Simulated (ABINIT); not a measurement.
## Ta: vibrational entropy S against temperature, fitted and tested on a withheld row

System: Ta, 1 Ta in the cell, space group Im-3m. Cell as run: a = 2.809, b = 2.809, c = 2.809 Å, angles 109.5, 109.5, 109.5°, 1 atoms. From the study “Ta (Im-3m): electron-phonon coupling”.

Method: DFT LDA, scalar-relativistic, plane waves, PseudoDojo norm-conserving pseudopotentials (ABINIT 10.8.3). Settings shared by all rows: cutoff 25 Ha, 12×12×12 k-mesh, nonlocal form Legendre, Gaussian occupations, smearing width 0.01 Ha, 4×4×4 q-mesh, DOS mesh 20×20×20. The electron-phonon coupling of Ta (Im-3m) is intermediate, λ = 0.91 with ω_log = 168 K; the meshes were not tested. The base run prints -0.59 GPa, mostly the error of a finite basis; the relaxation, with a smoothed and higher cutoff, had brought the cell to rest. These are harmonic frequencies at zero temperature: anharmonic shifts and linewidths and thermal expansion are left out. Spin-orbit coupling is left out, which can matter for the heavy elements here.

Harmonic thermodynamic functions per atom, summed over the density of states scaled to three modes an atom; melting is ignored.

Results; the value marked ? is withheld:

```csv
temperature (K),vibrational entropy S (J/mol-atom/K)
0,0.00
50,5.09
100,15.68
200,30.74
300,40.40
400,47.42
500,52.91
600,57.42
700,?
800,64.55
900,67.48
1000,70.10
```

Q: What vibrational entropy S should the row at temperature = 700 K hold? Fit a suitable law to the other rows.

**Law.** At high temperature the harmonic entropy is S = 3R [ln(T/θ₀) + 1] + b/T², with kθ₀ the geometric mean of ħω, so S − 3R ln T is a straight line in 1/T² (3R = 24.943 J/(mol K), T in K). Only rows from 300 K up are used. In symbols, S − 3R ln T = c0 + c1 (10⁴/T²), with vibrational entropy S in J/mol-atom/K.

**Fit.** Least squares on 7 rows: the means are 0.0399084 for 10⁴/T² and -102.104 for S − 3R ln T; the sums about the means are Sxx = 0.00797109 and Sxy = 0.0261961. So c1 = Sxy/Sxx = 3.2864 and c0 = -102.104 − c1 × 0.0399084 = -102.235.

```csv
temperature (K),10⁴/T²,S − 3R ln T,computed,fit,computed − fit
300,0.11111,-101.8717,40.40,40.402,-0.002
400,0.0625,-102.0275,47.42,47.418,0.002
500,0.04,-102.1035,52.91,52.910,0.000
600,0.027778,-102.1412,57.42,57.417,0.003
800,0.015625,-102.1869,64.55,64.553,-0.003
900,0.012346,-102.1949,67.48,67.480,0.000
1000,0.01,-102.2029,70.10,70.101,-0.001
```

The intercept is 3R (1 − ln θ₀), so θ₀ = exp(1 − c0/3R) = 164 K, or 114 cm⁻¹.

**Prediction.** At temperature = 700 K, 10⁴/T² = 0.020408, the fit gives S − 3R ln T = -102.1679, so the law predicts 61.238 J/mol-atom/K. The computed value is 61.24 J/mol-atom/K, within one unit of its last digit of the prediction. The row lies between fitted rows, so this is an interpolation.

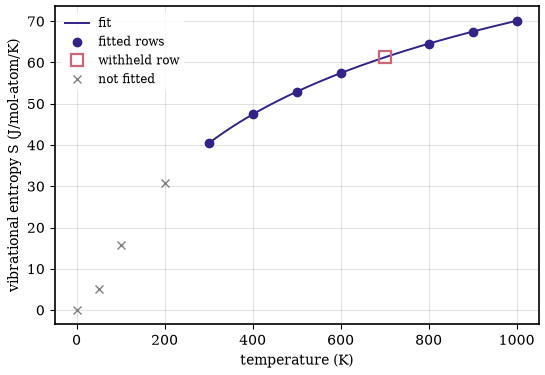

The rows, the fitted law and the withheld row.

Wall times in the study that this comes from, which may hold more runs than are used here (ABINIT, LDA, Ta, 1 atom, k-mesh 12×12×12, cutoff 25 Ha), on shared hosts:

| run | q-mesh | hardware | wall time |
| --- | --- | --- | --- |
| single point | – | 4 MPI ranks of Intel Xeon Platinum 8375C at 2.90GHz (Ice Lake) | 6.5 s |
| phonons by linear response | 4×4×4 | 4 MPI ranks of Intel Xeon Platinum 8375C at 2.90GHz (Ice Lake) | 15 min |
| phonon density of states | 4×4×4 | 1 thread of Intel Xeon Platinum 8375C at 2.90GHz (Ice Lake) | 0.74 s |

Each time is that of one step. Some steps read the files of earlier runs, which need not all be listed here.

[Host names and launcher messages were left out of these logs when they were recorded.]

[Logs are printed without paths, hosts, clocks, repeated set-up lines and the standing remarks that a program may print on its own settings, such as how far it seeks lower states.]

[Hosts, paths, dates, database ids (printed as entryN), source tags and the programs' standing remarks are cut or masked in the printed files.]
